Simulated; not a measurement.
# Geometry relaxation of Ta$_{12}$AsH$_{3}$ (part 1 of 3)

Ta$_{12}$AsH$_{3}$ (slab, 16 atoms in the cell), computed with DFT PBE+D3(BJ), scalar-relativistic, plane waves, PAW, no spin polarisation.

The structure derives from an entry of the Crystallography Open Database. The input holds or restrains some coordinates. Forces given for the steps count only the free coordinates. It belongs to a series of runs on one base structure; here: 1 AsH3 a cell, flat, over a bridge Ta-Ta site.

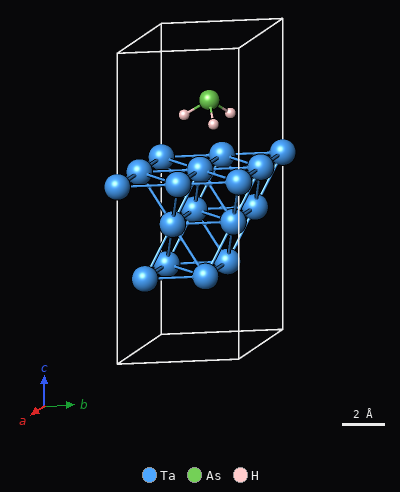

**Figure 1.** The structure as given in the input (ball-and-stick view of the cell of the calculation, with the vacuum cut short, seen slightly off an axis). An atom can appear more than once, as a periodic image.

### Results in brief

```json
{"quantity": "outcome", "value": "converged under the restraints of the input"}
{"quantity": "electrons treated", "value": "174"}
{"quantity": "free energy", "value": "−124091.3700 eV"}
{"quantity": "work function, top face", "value": "5.13 eV"}
{"quantity": "work function, bottom face", "value": "4.73 eV"}
{"quantity": "Fermi energy", "value": "2.867 eV"}
{"quantity": "gap on the k-point mesh", "value": "none (metallic)"}
{"quantity": "final volume", "value": "717.71 Å³"}
{"quantity": "work function (upper face)", "value": "5.13 eV"}
{"quantity": "largest force (length of the vector) at the end, held atoms and coordinates included", "value": "0.103 eV/Å"}
{"quantity": "hardware", "value": "4 threads of Arm Neoverse V1, 24 GiB of memory available, shared host"}
{"quantity": "wall time", "value": "15 min (CPU time 60 min)"}
{"quantity": "peak memory", "value": "1.9 GiB"}
```

### Remarks

Spin–orbit coupling is left out, which matters for Ta.

### Input file
```yaml
crystal:
  lattice:
    - [5.9136804088, 0.0, 0.0]
    - [-2.9568402044, 5.1213974639, 0.0]
    - [0.0, 0.0, 23.6975998345]
  atoms:
    - { symbol: Ta, position: [0.3333333333, 0.1666666667, 0.337586931] }
    - { symbol: Ta, position: [0.3333333333, 0.6666666667, 0.337586931] }
    - { symbol: Ta, position: [0.8333333333, 0.1666666667, 0.337586931] }
    - { symbol: Ta, position: [0.8333333333, 0.6666666667, 0.337586931] }
    - { symbol: Ta, position: [0.6666666667, 0.3333333333, 0.4404438657] }
    - { symbol: Ta, position: [0.6666666667, 0.8333333333, 0.4404438657] }
    - { symbol: Ta, position: [0.1666666667, 0.3333333333, 0.4404438657] }
    - { symbol: Ta, position: [0.1666666667, 0.8333333333, 0.4404438657] }
    - { symbol: Ta, position: [0.0, 0.5, 0.54329259] }
    - { symbol: Ta, position: [0.0, 0.0, 0.54329259] }
    - { symbol: Ta, position: [0.5, 0.5, 0.54329259] }
    - { symbol: Ta, position: [0.5, 0.0, 0.54329259] }
    - { symbol: As, position: [0.6265050162, 0.6226691906, 0.6964346814] }
    - { symbol: H, position: [0.4991998533, 0.3688496537, 0.6597600812] }
    - { symbol: H, position: [0.5, 0.75, 0.6597600812] }
    - { symbol: H, position: [0.8803477374, 0.7491993981, 0.6597600812] }
basis:
  ecutwfc: 420
kpoints:
  mp_grid: { grid: [4, 4, 1] }
hamiltonian:
  xc: pbe
  dispersion: d3bj
scf:
  occupations: { method: gaussian, width: 0.1 }
output:
  forces: true
  eigenvalues: true
  write_density: true
  write_potential: true
  elf: true
  volumetric_format: npy
relax:
  adjacent_minimum: "off"
  f_tol: 0.04
  max_steps: 100
  constraints: [{ sites: [0, 1, 2, 3] }]
efield:
  axis: 3
  dipole_correction: true
  ramp_width: 0.04
```

Launch command:
```bash
dft run input.yaml --threads 4 --pin off --max-ram 10240MiB --backend cpu --events-out ev --progress --plain --runs-dir out
```

### Output
```
Engine: dft, aarch64-unknown-linux-gnu
Pseudopotentials: kind: paw
Pseudopotential: Ta, paw, valence charge 13, recommended cutoff 420 eV (normal), Ta.paw
Pseudopotential: As, paw, valence charge 15, recommended cutoff 420 eV (normal), As.paw
Pseudopotential: H, paw, valence charge 1, recommended cutoff 420 eV (normal), H.paw
Functional definition: PBE
  parameter kappa = 0.804
  parameter beta = 0.06672455060314922
  exchange = pbe_x(kappa = kappa, mu = beta*pi^2/3)
  correlation = pbe_c(beta = beta)
Crystal: 16 atoms, lattice volume = 717.713 Å³
Basis set: ecut = 420 eV, 14011 PW (Γ), exchange–correlation on 80×80×320 points (8 copies of the dense FFT grid, shifted against one another)
Bands: 105, of which v1, the nominal top of the filled ones, is band 87 counted from 1 (86 counted from 0)
Symmetry: 1 space group operations
Space group: P1 (ITA 1), of the structure as read, at distance tolerance 9.0e-5 Å
k-points: 10 of 16 (time reversal used)
Non-local potential: Ta, projectors of the file, l = 0: 3, l = 1: 2, l = 2: 2, l = 3: 1
Non-local potential: As, projectors of the file, l = 0: 2, l = 1: 2, l = 2: 3, l = 3: 1
Non-local potential: H, projectors of the file, l = 0: 2, l = 1: 1
PAW form: soft (Blöchl's): semilocal exchange-correlation on the pseudo side does not see the compensation charge
PAW one-centre angular grid: Ta, 590 points (default); XC on 64 Gauss nodes
PAW one-centre angular grid: As, 590 points (default); XC on 64 Gauss nodes
PAW one-centre angular grid: H, 110 points (default); XC on 64 Gauss nodes
Initial density: superposition of atomic densities (neutral atoms: chi_scale 0, normalization atom), corrected by the library's trained network
Initial wavefunctions: pseudopotential atomic-orbital guess
Functional: x = pbe(κ = 0.804, μ = 0.2195149727645171), c = pbe(β = 0.06672455060314922)
SCF iter   1: F=—  HF=-124084.595227 eV  |F-HF|=—  |Δ(HF+E_count)|=         —  Δρ=3.50e-3  dr2=4.03e-1  ethr=1.77e-3  p=0.121 e·Å  D=3.05e-2 V/Å  ΔV_dip=-0.72 eV  dr2_dipole=1.01e-1  V_vac-E_F(+/−)=4.03/4.75 eV  ⟨swp⟩=8.6  Hψ=4615  notcnv=0
efield: sawtooth ramp at fractional position 0.9970 (placed from the atoms, in the widest stretch of the axis that holds none; the zero of the levels goes with the place), width 0.0400; the density the first Hamiltonian is built on has a dipole p = 0.121 e·Å; the dipole correction subtracts the counter field D = 3.05e-2 V/Å, which shifts the + side's vacuum level by -0.72 eV against the − side's; the planar-averaged density in the ramp window peaks in size at 3.7e-5 e/Å³
preconditioner: auto → LDOS  [metal: Δε(μ)=0.083 eV  Ē_g=3.844 eV  σ=0.100 eV  W_gap=0.44  n_scr=112 (ndim 8)  ℏωp=11.4 eV  f_vac=0.543  D(μ)=9.84/eV (n_scr^D=52)  β→1.0]
SCF iter   2: F=—  HF=-124084.599433 eV  |F-HF|=—  |Δ(HF+E_count)|=   4.21e-3  Δρ=2.26e-3  dr2=4.53e-1  ethr=2.31e-4  p=0.116 e·Å  D=2.93e-2 V/Å  ΔV_dip=-0.70 eV  dr2_dipole=7.94e-2  V_vac-E_F(+/−)=4.02/4.72 eV  ⟨swp⟩=2.3  Hψ=1564  notcnv=0  defer=30
SCF iter   3: F=—  HF=-124084.584207 eV  |F-HF|=—  |Δ(HF+E_count)|=   1.52e-2  Δρ=7.63e-4  dr2=2.23e-2  ethr=2.31e-4  p=0.119 e·Å  D=3.01e-2 V/Å  ΔV_dip=-0.71 eV  dr2_dipole=5.10e-5  V_vac-E_F(+/−)=4.00/4.71 eV  ⟨swp⟩=1.9  Hψ=1138  notcnv=0  defer=30
SCF iter   4: F=—  HF=-124084.582989 eV  |F-HF|=—  |Δ(HF+E_count)|=   1.22e-3  Δρ=3.42e-4  dr2=6.53e-3  ethr=1.28e-5  p=0.116 e·Å  D=2.93e-2 V/Å  ΔV_dip=-0.69 eV  dr2_dipole=1.75e-4  V_vac-E_F(+/−)=4.00/4.70 eV  ⟨swp⟩=2.1  Hψ=1391  notcnv=0  defer=17
SCF iter   5: F=—  HF=-124084.582654 eV  |F-HF|=—  |Δ(HF+E_count)|=   3.35e-4  Δρ=1.06e-4  dr2=3.12e-4  ethr=3.75e-6  p=0.115 e·Å  D=2.90e-2 V/Å  ΔV_dip=-0.69 eV  dr2_dipole=6.90e-6  V_vac-E_F(+/−)=4.00/4.68 eV  ⟨swp⟩=2.0  Hψ=1278  notcnv=0  defer=17
SCF iter   6: F=—  HF=-124084.582635 eV  |F-HF|=—  |Δ(HF+E_count)|=   1.82e-5  Δρ=5.61e-5  dr2=7.68e-5  ethr=1.79e-7  p=0.114 e·Å  D=2.88e-2 V/Å  ΔV_dip=-0.68 eV  dr2_dipole=1.23e-6  V_vac-E_F(+/−)=3.99/4.67 eV  ⟨swp⟩=3.1  Hψ=1600  notcnv=0  defer=17
SCF iter   7: F=-124084.582630 eV  HF=-124084.582636 eV  |F-HF|=5.79e-6  |Δ(HF+E_count)|=   5.22e-7  Δρ=1.86e-5  dr2=1.10e-5  ethr=2.30e-8  p=0.113 e·Å  D=2.86e-2 V/Å  ΔV_dip=-0.68 eV  dr2_dipole=1.54e-7  V_vac-E_F(+/−)=3.99/4.67 eV  ⟨swp⟩=26.0  Hψ=11863  notcnv=0
SCF 1 converged in 7 iterations: F = -124084.582630 eV  dr2 = 1.10e-5
  greatest PAW one-centre occupation: 0.999 electrons in one spin orbital (limit 2), on the Ta atom at site 11 (counted from 0), in its partial waves of l = 0
relax step   1: F+E_penalty+E_count = -124084.58263017 eV  Δ(F+E_penalty+E_count) = +0.000e0 eV  max|allowed force component| = 3.464e-1 eV/Å  Δτ_max = 0.0000 Å  (7 SCF iters, dr2 threshold 4.00e-5 eV, accepted)
Initial density: handed on by an earlier stage of this run
Initial wavefunctions: those handed on with the density
iter 1 solved again at ethr=2.51e-4 eV; its pass at ethr=3.10e-3 eV (dr2=4.37e-1 eV) is discarded
SCF iter   1: F=—  HF=-124084.693250 eV  |F-HF|=—  |Δ(HF+E_count)|=         —  Δρ=5.93e-3  dr2=4.54e-1  ethr=2.51e-4  p=0.113 e·Å  D=2.86e-2 V/Å  ΔV_dip=-0.68 eV  dr2_dipole=3.96e-2  V_vac-E_F(+/−)=4.00/4.68 eV  ⟨swp⟩=2.0  Hψ=3653  notcnv=0  defer=42
efield: sawtooth ramp at fractional position 0.9970 (handed on by an earlier solve), width 0.0400; the density the first Hamiltonian is built on has a dipole p = 0.113 e·Å; the dipole correction subtracts the counter field D = 2.86e-2 V/Å, which shifts the + side's vacuum level by -0.68 eV against the − side's; the planar-averaged density in the ramp window peaks in size at 9.6e-7 e/Å³
preconditioner: auto → LDOS  [metal: Δε(μ)=0.021 eV  Ē_g=3.872 eV  σ=0.100 eV  W_gap=0.12  n_scr=112 (ndim 8)  ℏωp=11.4 eV  f_vac=0.547  D(μ)=12.02/eV (n_scr^D=66)  β→1.0]
SCF iter   2: F=—  HF=-124084.676102 eV  |F-HF|=—  |Δ(HF+E_count)|=   1.71e-2  Δρ=1.98e-3  dr2=1.14e-1  ethr=2.51e-4  p=0.160 e·Å  D=4.03e-2 V/Å  ΔV_dip=-0.96 eV  dr2_dipole=5.80e-3  V_vac-E_F(+/−)=3.70/4.66 eV  ⟨swp⟩=2.0  Hψ=1408  notcnv=0  defer=42
SCF iter   3: F=—  HF=-124084.661074 eV  |F-HF|=—  |Δ(HF+E_count)|=   1.50e-2  Δρ=7.42e-4  dr2=1.80e-2  ethr=6.57e-5  p=0.141 e·Å  D=3.55e-2 V/Å  ΔV_dip=-0.84 eV  dr2_dipole=5.60e-4  V_vac-E_F(+/−)=3.81/4.65 eV  ⟨swp⟩=2.1  Hψ=1533  notcnv=0  defer=42
SCF iter   4: F=—  HF=-124084.659430 eV  |F-HF|=—  |Δ(HF+E_count)|=   1.64e-3  Δρ=2.11e-4  dr2=1.39e-3  ethr=1.03e-5  p=0.145 e·Å  D=3.66e-2 V/Å  ΔV_dip=-0.87 eV  dr2_dipole=1.69e-4  V_vac-E_F(+/−)=3.78/4.65 eV  ⟨swp⟩=2.0  Hψ=1350  notcnv=0  defer=43
SCF iter   5: F=—  HF=-124084.659546 eV  |F-HF|=—  |Δ(HF+E_count)|=   1.16e-4  Δρ=8.87e-5  dr2=2.23e-4  ethr=7.97e-7  p=0.147 e·Å  D=3.70e-2 V/Å  ΔV_dip=-0.88 eV  dr2_dipole=1.05e-5  V_vac-E_F(+/−)=3.77/4.65 eV  ⟨swp⟩=2.0  Hψ=1407  notcnv=0  defer=53
SCF iter   6: F=—  HF=-124084.659547 eV  |F-HF|=—  |Δ(HF+E_count)|=   1.59e-6  Δρ=3.01e-5  dr2=2.35e-5  ethr=1.28e-7  p=0.147 e·Å  D=3.70e-2 V/Å  ΔV_dip=-0.88 eV  dr2_dipole=8.78e-7  V_vac-E_F(+/−)=3.77/4.65 eV  ⟨swp⟩=2.4  Hψ=1313  notcnv=0  defer=53
SCF iter   7: F=-124084.659548 eV  HF=-124084.659548 eV  |F-HF|=6.27e-7  |Δ(HF+E_count)|=   1.19e-6  Δρ=8.65e-6  dr2=1.66e-6  ethr=4.31e-9  p=0.147 e·Å  D=3.71e-2 V/Å  ΔV_dip=-0.88 eV  dr2_dipole=3.32e-8  V_vac-E_F(+/−)=3.77/4.65 eV  ⟨swp⟩=26.3  Hψ=11842  notcnv=0
SCF 2 converged in 7 iterations: F = -124084.659548 eV  dr2 = 1.66e-6
relax step   2: F+E_penalty+E_count = -124084.65954778 eV  Δ(F+E_penalty+E_count) = -7.692e-2 eV  max|allowed force component| = 2.345e-1 eV/Å  Δτ_max = 0.1927 Å  (7 SCF iters, dr2 threshold 7.50e-6 eV, accepted)
[... from here on the SCF iterations and repeated set-up lines of each step are left out, up to the last step ...]
SCF 3 converged in 7 iterations: F = -124084.727231 eV  dr2 = 3.46e-7
relax step   3: F+E_penalty+E_count = -124084.72723080 eV  Δ(F+E_penalty+E_count) = -6.768e-2 eV  max|allowed force component| = 3.908e-1 eV/Å  Δτ_max = 0.1939 Å  (7 SCF iters, dr2 threshold 3.44e-6 eV, accepted)
SCF 4 converged in 5 iterations: F = -124084.784868 eV  dr2 = 1.19e-5
relax step   4: F+E_penalty+E_count = -124084.78486752 eV  Δ(F+E_penalty+E_count) = -5.764e-2 eV  max|allowed force component| = 5.748e-1 eV/Å  Δτ_max = 0.1927 Å  (5 SCF iters, dr2 threshold 7.00e-5 eV, accepted)
SCF 5 converged in 6 iterations: F = -124084.886341 eV  dr2 = 6.73e-6
relax step   5: F+E_penalty+E_count = -124084.88634149 eV  Δ(F+E_penalty+E_count) = -1.015e-1 eV  max|allowed force component| = 3.765e-1 eV/Å  Δτ_max = 0.1954 Å  (6 SCF iters, dr2 threshold 1.00e-4 eV, accepted)
SCF 6 converged in 5 iterations: F = -124085.039813 eV  dr2 = 1.86e-5
relax step   6: F+E_penalty+E_count = -124085.03981301 eV  Δ(F+E_penalty+E_count) = -1.535e-1 eV  max|allowed force component| = 4.412e-1 eV/Å  Δτ_max = 0.1949 Å  (5 SCF iters, dr2 threshold 6.08e-5 eV, accepted)
SCF 7 converged in 5 iterations: F = -124085.293045 eV  dr2 = 2.99e-5
relax step   7: F+E_penalty+E_count = -124085.29304542 eV  Δ(F+E_penalty+E_count) = -2.532e-1 eV  max|allowed force component| = 4.446e-1 eV/Å  Δτ_max = 0.1949 Å  (5 SCF iters, dr2 threshold 8.35e-5 eV, accepted)
SCF 8 converged in 6 iterations: F = -124085.757721 eV  dr2 = 6.07e-6
relax step   8: F+E_penalty+E_count = -124085.75772147 eV  Δ(F+E_penalty+E_count) = -4.647e-1 eV  max|allowed force component| = 5.543e-1 eV/Å  Δτ_max = 0.1918 Å  (6 SCF iters, dr2 threshold 1.00e-4 eV, accepted)
SCF 9 converged in 6 iterations: F = -124086.323077 eV  dr2 = 7.87e-6
relax step   9: F+E_penalty+E_count = -124086.32307720 eV  Δ(F+E_penalty+E_count) = -5.654e-1 eV  max|allowed force component| = 6.878e-1 eV/Å  Δτ_max = 0.1948 Å  (6 SCF iters, dr2 threshold 1.00e-4 eV, accepted)
SCF 10 converged in 5 iterations: F = -124086.864285 eV  dr2 = 6.59e-5
relax step  10: F+E_penalty+E_count = -124086.86428453 eV  Δ(F+E_penalty+E_count) = -5.412e-1 eV  max|allowed force component| = 8.425e-1 eV/Å  Δτ_max = 0.1949 Å  (5 SCF iters, dr2 threshold 1.00e-4 eV, accepted)
SCF 11 converged in 5 iterations: F = -124087.339974 eV  dr2 = 8.37e-5
relax step  11: F+E_penalty+E_count = -124087.33997358 eV  Δ(F+E_penalty+E_count) = -4.757e-1 eV  max|allowed force component| = 8.919e-1 eV/Å  Δτ_max = 0.1949 Å  (5 SCF iters, dr2 threshold 1.00e-4 eV, accepted)
SCF 12 converged in 6 iterations: F = -124087.768747 eV  dr2 = 9.73e-6
relax step  12: F+E_penalty+E_count = -124087.76874665 eV  Δ(F+E_penalty+E_count) = -4.288e-1 eV  max|allowed force component| = 6.175e-1 eV/Å  Δτ_max = 0.1960 Å  (6 SCF iters, dr2 threshold 1.00e-4 eV, accepted)
SCF 13 converged in 6 iterations: F = -124088.307667 eV  dr2 = 2.22e-5
relax step  13: F+E_penalty+E_count = -124088.30766688 eV  Δ(F+E_penalty+E_count) = -5.389e-1 eV  max|allowed force component| = 8.860e-1 eV/Å  Δτ_max = 0.1930 Å  (6 SCF iters, dr2 threshold 1.00e-4 eV, accepted)
SCF 14 converged in 6 iterations: F = -124088.718106 eV  dr2 = 5.58e-6
relax step  14: F+E_penalty+E_count = -124088.71810603 eV  Δ(F+E_penalty+E_count) = -4.104e-1 eV  max|allowed force component| = 9.604e-1 eV/Å  Δτ_max = 0.1952 Å  (6 SCF iters, dr2 threshold 1.00e-4 eV, accepted)
SCF 15 converged in 5 iterations: F = -124089.082417 eV  dr2 = 4.45e-5
relax step  15: F+E_penalty+E_count = -124089.08241735 eV  Δ(F+E_penalty+E_count) = -3.643e-1 eV  max|allowed force component| = 7.089e-1 eV/Å  Δτ_max = 0.1951 Å  (5 SCF iters, dr2 threshold 1.00e-4 eV, accepted)
SCF 16 converged in 6 iterations: F = -124089.436209 eV  dr2 = 1.54e-5
relax step  16: F+E_penalty+E_count = -124089.43620890 eV  Δ(F+E_penalty+E_count) = -3.538e-1 eV  max|allowed force component| = 4.535e-1 eV/Å  Δτ_max = 0.1925 Å  (6 SCF iters, dr2 threshold 1.00e-4 eV, accepted)
SCF 17 converged in 6 iterations: F = -124089.677241 eV  dr2 = 2.42e-5
relax step  17: F+E_penalty+E_count = -124089.67724056 eV  Δ(F+E_penalty+E_count) = -2.410e-1 eV  max|allowed force component| = 3.052e-1 eV/Å  Δτ_max = 0.1951 Å  (6 SCF iters, dr2 threshold 8.42e-5 eV, accepted)
SCF 18 converged in 6 iterations: F = -124089.890309 eV  dr2 = 6.50e-6
relax step  18: F+E_penalty+E_count = -124089.89030905 eV  Δ(F+E_penalty+E_count) = -2.131e-1 eV  max|allowed force component| = 3.656e-1 eV/Å  Δτ_max = 0.2000 Å  (6 SCF iters, dr2 threshold 3.81e-5 eV, accepted)
SCF 19 converged in 5 iterations: F = -124090.064568 eV  dr2 = 3.61e-5
relax step  19: F+E_penalty+E_count = -124090.06456850 eV  Δ(F+E_penalty+E_count) = -1.743e-1 eV  max|allowed force component| = 3.222e-1 eV/Å  Δτ_max = 0.1951 Å  (5 SCF iters, dr2 threshold 6.05e-5 eV, accepted)
SCF 20 converged in 5 iterations: F = -124090.198434 eV  dr2 = 5.61e-5
relax step  20: F+E_penalty+E_count = -124090.19843407 eV  Δ(F+E_penalty+E_count) = -1.339e-1 eV  max|allowed force component| = 2.583e-1 eV/Å  Δτ_max = 0.1963 Å  (5 SCF iters, dr2 threshold 8.06e-5 eV, accepted)
SCF 21 converged in 6 iterations: F = -124090.297903 eV  dr2 = 1.18e-5
relax step  21: F+E_penalty+E_count = -124090.29790262 eV  Δ(F+E_penalty+E_count) = -9.947e-2 eV  max|allowed force component| = 3.038e-1 eV/Å  Δτ_max = 0.1908 Å  (6 SCF iters, dr2 threshold 4.29e-5 eV, accepted)
SCF 22 converged in 6 iterations: F = -124090.398706 eV  dr2 = 4.81e-6
```
